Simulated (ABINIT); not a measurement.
# Beyond one shot: TePb (Fm-3m), part 3 of 3

Wanted: G0W0 and self-consistent gaps of TePb (Fm-3m), with the cost of the cycles.

ABINIT 10.8.3; PBE and many-body steps on it, plane waves. Known limits of the many-body steps: not at the basis limit; model gap, bands may invert with spin-orbit coupling; mesh may overstate the screening; no spin-orbit coupling; coarse k mesh.

So far. Step 11 (QSGW, cycle 3): Against the cycle before, the gap moves by +0.016 eV.

## (14) QSGW, cycle 4

This step: QSGW on PBE, plane waves, norm-conserving pseudopotentials.

run.abi reads:

```
acell 3*1.0 Angstrom
rprim 
  -0.000000000000 3.231000000000 3.231000000000
  3.231000000000 0.000000000000 3.231000000000
  3.231000000000 3.231000000000 0.000000000000
ntypat 2
znucl 52 82
natom 2
typat 1 2
xred 
  0.500000000000 0.500000000000 0.500000000000
  0.000000000000 0.000000000000 0.000000000000
pp_dirpath "pseudos"
pseudos "Te.upf, Pb.upf"
ecut 39
ngkpt 4 4 4
nshiftk 1
shiftk 0 0 0
kptopt 1
chksymbreak 0
istwfk *1
occopt 1
irdwfk 1
optdriver 4
nband 176
gwcalctyp 28
ecutsigx 39
symsigma 0
nkptgw 8
kptgw 
  0.0000000000 0.0000000000 0.0000000000
  0.2500000000 0.0000000000 0.0000000000
  0.5000000000 0.0000000000 0.0000000000
  0.2500000000 0.2500000000 0.0000000000
  0.5000000000 0.2500000000 0.0000000000
  -0.2500000000 0.2500000000 0.0000000000
  0.5000000000 0.5000000000 0.0000000000
  -0.2500000000 0.5000000000 0.2500000000
bdgw 
  19 30
  19 30
  19 30
  19 30
  19 30
  19 30
  19 30
  19 30
ecuteps 6
irdscr 1
ppmodel 1
irdqps 1
rhoqpmix 0.3
indata_prefix "in"
outdata_prefix "out"
tmpdata_prefix "tmp"
```

Run with:

```sh
OMP_NUM_THREADS=1 mpirun -n 8 abinit run.abi > log
```

What it wrote:

```text
.Version 10.8.3 of ABINIT. v10.8.2 released Aug 2026.

 Symmetries : space group Fm -3 m (#225); Bravais cF (face-center cubic)
[... echo of the input left out ...]
== DATASET  1 ==================================================================
-   mpi_nproc: 8, omp_nthreads: 1 (-1 if OMP is not activated)

--- !DatasetInfo
iteration_state: {dtset: 1, }
dimensions: {natom: 2, nkpt: 8, mband: 176, nsppol: 1, nspinor: 1, nspden: 1, mpw: 5346, }
cutoff_energies: {ecut:  39.0, pawecutdg:  -1.0, }
[...]
.  kptgw no:  3; Maximum DeltaE = (  -0.003  -0.000) for band index:  2
[...]
.  kptgw no:  7; Maximum DeltaE = (  -0.001   0.000) for band index:  2
.  kptgw no:  8; Maximum DeltaE = (  -0.004  -0.000) for band index:  1

== END DATASET(S) ==============================================================
================================================================================

 -outvars: echo values of variables after computation  --------
           etotal      0.0000000000E+00
            nband         176
             nkpt           8
          spgroup         225
 [... the other variables as echoed above ...]

 Calculation completed.
```

Wall time 2.5 min (8 MPI ranks of AMD EPYC 9R45, shared host); peak memory 3.8 GiB.

Numbers from this step:

| Item | Value |
| --- | --- |
| quasiparticle gap on the mesh | 0.9890 eV |
| gap of the density functional on the mesh | 0.7389 eV |
| k of the valence top | 0.5, 0, 0 |
| k of the conduction bottom | 0.5, 0, 0 |
| least direct quasiparticle gap on the computed points | 0.9890 eV |

Against the cycle before, the gap moves by +0.002 eV.

## (15) Screening, 4×4×4 mesh, 176 bands, screening to 163.3 eV

This step: RPA screening on PBE, plane waves, norm-conserving pseudopotentials.

run.abi reads:

```
acell 3*1.0 Angstrom
rprim 
  -0.000000000000 3.231000000000 3.231000000000
  3.231000000000 0.000000000000 3.231000000000
  3.231000000000 3.231000000000 0.000000000000
ntypat 2
znucl 52 82
natom 2
typat 1 2
xred 
  0.500000000000 0.500000000000 0.500000000000
  0.000000000000 0.000000000000 0.000000000000
pp_dirpath "pseudos"
pseudos "Te.upf, Pb.upf"
ecut 39
ngkpt 4 4 4
nshiftk 1
shiftk 0 0 0
kptopt 1
chksymbreak 0
istwfk *1
occopt 1
irdwfk 1
optdriver 3
nband 176
ecuteps 6
inclvkb 2
awtr 1
symchi 1
gwcalctyp 28
mbpt_sciss 0.471 eV
nqptdm 1
qptdm 
  0 0 0
indata_prefix "in"
outdata_prefix "out"
tmpdata_prefix "tmp"
```

What it wrote:

```text
.Version 10.8.3 of ABINIT. v10.8.2 released Aug 2026.

 Symmetries : space group Fm -3 m (#225); Bravais cF (face-center cubic)
[... echo of the input left out ...]
== DATASET  1 ==================================================================
-   mpi_nproc: 8, omp_nthreads: 1 (-1 if OMP is not activated)

--- !DatasetInfo
iteration_state: {dtset: 1, }
dimensions: {natom: 2, nkpt: 8, mband: 176, nsppol: 1, nspinor: 1, nspden: 1, mpw: 5346, }
cutoff_energies: {ecut:  39.0, pawecutdg:  -1.0, }
[...]
[... chi0 elements left out ...]
 For q-point:  0.000010 0.000020 0.000030
  dielectric constant =  30.1339
  dielectric constant without local fields =  32.1142

  Average fulfillment of the sum rule on Im[epsilon] for q-point    1 :     73.36  [%]
[... wings left out ...]
== END DATASET(S) ==============================================================
================================================================================

 -outvars: echo values of variables after computation  --------
           etotal      0.0000000000E+00
            nband         176
             nkpt           8
          spgroup         225
 [... the other variables as echoed above ...]

 Calculation completed.
```

Elapsed: 7.7 s, on 8 MPI ranks; peak memory 2.7 GiB.

This step gave:

- ε∞ with local fields, on this mesh, along the program's q direction: 30.13
- the same without local fields: 32.11
- plasma frequency: 30.66 eV
- plane waves in the screening matrix: 331

This screening uses the functional's bands under a rigid shift, the mean opening of the cycle before.

## (16) Screening, 4×4×4 mesh, 176 bands, screening to 163.3 eV

This step: RPA screening on PBE from quasiparticle energies and orbitals, plane waves, norm-conserving pseudopotentials.

Edit run.abi of step 15 so:

```diff
@@ -29,7 +29,13 @@
 symchi 1
+irdqps 1
 gwcalctyp 28
-mbpt_sciss 0.471 eV
-nqptdm 1
+nqptdm 7
 qptdm 
-  0 0 0
+  0.2500000000 0.0000000000 0.0000000000
+  0.5000000000 0.0000000000 0.0000000000
+  0.2500000000 0.2500000000 0.0000000000
+  0.5000000000 0.2500000000 0.0000000000
+  -0.2500000000 0.2500000000 0.0000000000
+  0.5000000000 0.5000000000 0.0000000000
+  -0.2500000000 0.5000000000 0.2500000000
 indata_prefix "in"
```

mrgscr.stdin reads:

```
2
merged
q0_SCR
out_SCR
1
```

Run with:

```sh
OMP_NUM_THREADS=1 mpirun -n 8 abinit run.abi > log; mrgscr < mrgscr.stdin
```

What it wrote:

```text
.Version 10.8.3 of ABINIT. v10.8.2 released Aug 2026.

 Symmetries : space group Fm -3 m (#225); Bravais cF (face-center cubic)
[... echo of the input left out ...]
== DATASET  1 ==================================================================
-   mpi_nproc: 8, omp_nthreads: 1 (-1 if OMP is not activated)

--- !DatasetInfo
iteration_state: {dtset: 1, }
dimensions: {natom: 2, nkpt: 8, mband: 176, nsppol: 1, nspinor: 1, nspden: 1, mpw: 5346, }
cutoff_energies: {ecut:  39.0, pawecutdg:  -1.0, }
[...]
q-point number  1        q = ( 0.250000, 0.000000, 0.000000) [r.l.u.]
--------------------------------------------------------------------------------
[... chi0 elements left out ...]
  Average fulfillment of the sum rule on Im[epsilon] for q-point    2 :     84.32  [%]

--------------------------------------------------------------------------------
  q-point number  2        q = ( 0.500000, 0.000000, 0.000000) [r.l.u.]
--------------------------------------------------------------------------------
[... chi0 elements left out ...]
  Average fulfillment of the sum rule on Im[epsilon] for q-point    3 :     79.59  [%]

 [... 5 further q-points ...]
```

The job ended after 26 s (8 MPI ranks; peak memory 3 GiB).

Numbers from this step:

```yaml
plasma_frequency: 30.66 eV
plane_waves_in_the_screening_matrix: 331
```

This screening reads the quasiparticle levels of the cycle before.

## (17) QSGW, cycle 5

This step: QSGW on PBE, plane waves, norm-conserving pseudopotentials.

Edit run.abi of step 16 so:

```diff
@@ -23,12 +23,10 @@
 irdwfk 1
-optdriver 3
+optdriver 4
 nband 176
-ecuteps 6
-inclvkb 2
-awtr 1
-symchi 1
-irdqps 1
 gwcalctyp 28
-nqptdm 7
-qptdm 
+ecutsigx 39
+symsigma 0
+nkptgw 8
+kptgw 
+  0.0000000000 0.0000000000 0.0000000000
   0.2500000000 0.0000000000 0.0000000000
@@ -40,2 +38,16 @@
   -0.2500000000 0.5000000000 0.2500000000
+bdgw 
+  19 30
+  19 30
+  19 30
+  19 30
+  19 30
+  19 30
+  19 30
+  19 30
+ecuteps 6
+irdscr 1
+ppmodel 1
+irdqps 1
+rhoqpmix 0.3
 indata_prefix "in"
```

Run with:

```sh
OMP_NUM_THREADS=1 mpirun -n 8 abinit run.abi > log
```

What it wrote:

```text
.Version 10.8.3 of ABINIT. v10.8.2 released Aug 2026.

 Symmetries : space group Fm -3 m (#225); Bravais cF (face-center cubic)
[... echo of the input left out ...]
== DATASET  1 ==================================================================
-   mpi_nproc: 8, omp_nthreads: 1 (-1 if OMP is not activated)

--- !DatasetInfo
iteration_state: {dtset: 1, }
dimensions: {natom: 2, nkpt: 8, mband: 176, nsppol: 1, nspinor: 1, nspden: 1, mpw: 5346, }
cutoff_energies: {ecut:  39.0, pawecutdg:  -1.0, }
[...]
.  kptgw no:  3; Maximum DeltaE = (  -0.005  -0.001) for band index:  1
[...]
.  kptgw no:  7; Maximum DeltaE = (  -0.002   0.000) for band index:  2
.  kptgw no:  8; Maximum DeltaE = (  -0.005  -0.000) for band index:  1

== END DATASET(S) ==============================================================
================================================================================

 -outvars: echo values of variables after computation  --------
           etotal      0.0000000000E+00
            nband         176
             nkpt           8
          spgroup         225
 [... the other variables as echoed above ...]

 Calculation completed.
```

Wall time 2.6 min (8 MPI ranks); peak memory 3.8 GiB; 20 min of CPU time.

Numbers from this step:

* quasiparticle gap on the mesh: 0.9870 eV
* gap of the density functional on the mesh: 0.7389 eV
* k of the valence top: 0.5, 0, 0
* k of the conduction bottom: 0.5, 0, 0
* least direct quasiparticle gap on the computed points: 0.9870 eV

Against the cycle before, the gap moves by −0.002 eV.

## (18) The runs together

Times are wall times on 8 MPI ranks of AMD EPYC 9R45, shared host, good to a factor of about two. A run's time includes the screening step that it read.

```tsv
run	mesh	bands	screening cutoff (eV)	DFT gap (eV)	gap on the mesh (eV)	direct (eV)	ε∞ used	time
G0W0	4×4×4	176	163.3	0.739	0.895	0.895	38.56	43 s
QSGW, cycle 1	4×4×4	176	163.3	0.739	0.933	0.933	38.56	3.1 min
QSGW, cycle 2	4×4×4	176	163.3	0.739	0.971	0.971	30.68	3.1 min
QSGW, cycle 3	4×4×4	176	163.3	0.739	0.987	0.987	30.30	3.1 min
QSGW, cycle 4	4×4×4	176	163.3	0.739	0.989	0.989	30.13	3.1 min
QSGW, cycle 5	4×4×4	176	163.3	0.739	0.987	0.987	30.13	3.1 min
```

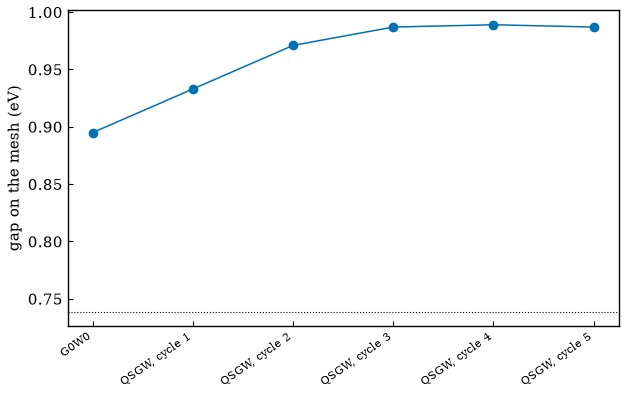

The gap through the cycles; the dotted line is the starting gap.

## (19) Summary of results

```json
{"G0W0": "0.895 eV", "QSGW, cycle 1": "0.933 eV", "QSGW, cycle 2": "0.971 eV", "QSGW, cycle 3": "0.987 eV", "QSGW, cycle 4": "0.989 eV", "QSGW, cycle 5": "0.987 eV", "known limits": "not at the basis limit; model gap, bands may invert with spin-orbit coupling; mesh may overstate the screening; no spin-orbit coupling; coarse k mesh"}
```

What this shows: Only the bands that the input lists are updated; the others, empty or deep, keep the functional's energies or take a rigid shift. QSGW ends at 0.99 eV, +0.09 eV from G0W0, after 5 cycles that took 15 min beside the first screening; the last moved the gap by 0.002 eV. Against experiment, by QSGW, cycle 5: the direct gap of 0.99 eV lies +0.80 eV from the measured 0.19 eV (direct, 4 K, quoted 2017); the direct gap of 0.99 eV lies +0.67 eV from the measured 0.32 eV (direct, 300 K, quoted 2017); the gap of 0.99 eV lies +0.62 eV from the measured 0.37 eV (transport, 2015). An exciton line or allowed optical edge lies below the quasiparticle gap by the binding energy; a forbidden edge can push the onset above it. These are gaps on the mesh, at modest bands and cutoff. The calculation has static nuclei and no excitons; a measured gap holds zero-point and thermal motion, which in such lone-pair compounds can raise it as well as lower it. With atoms this heavy the missing spin-orbit coupling can matter too. Bands and cutoff are finite, so the gap is not at the basis limit. The miss can reach some tenths of an eV and take either sign; the mesh is an error of its own. The 4×4×4 mesh is coarse for this cell, which bears on the long-range parts of exchange and screening. Where an edge is built on 6p states of lead, bismuth or thallium, scalar-relativistic gaps usually stand too wide, by a few tenths to over one eV. With atoms this heavy and so narrow a gap, spin-orbit coupling can invert the bands. These scalar-relativistic gaps are then model values, not to be set against experiment, and a spin-orbit change taken from DFT can't simply be added. The RPA ε∞ on this mesh reaches over 25; with a narrow direct gap a coarse mesh can overstate it, and the correction is then too small. In the updated screening the q = 0 part is built from Kohn-Sham bands under a rigid shift, the other q from the quasiparticle levels.

[Paths, hosts, dates, memory and timing lines, banners, echoed tables and standing remarks are left out of the program output.]

[Logs are printed without paths, hosts, clocks, repeated set-up lines and the standing remarks that a program may print on its own settings, such as how far it seeks lower states.]

[Runs of the session that timed out or met a known fault of the program may be left out.]

[Hosts, paths, dates, database ids (printed as entryN), source tags and the programs' standing remarks are cut or masked in the printed files.]

[G0W0 gaps are taken among the corrected bands and points alone; a level outside them can change the order at an edge.]

[Where the unnamed code stands beside ABINIT at settings called matched, ABINIT's density can come from a denser mesh and the files from another edition; pairs whose starting gaps differed by over 0.03 eV were left out, so agreement reads better than it is.]
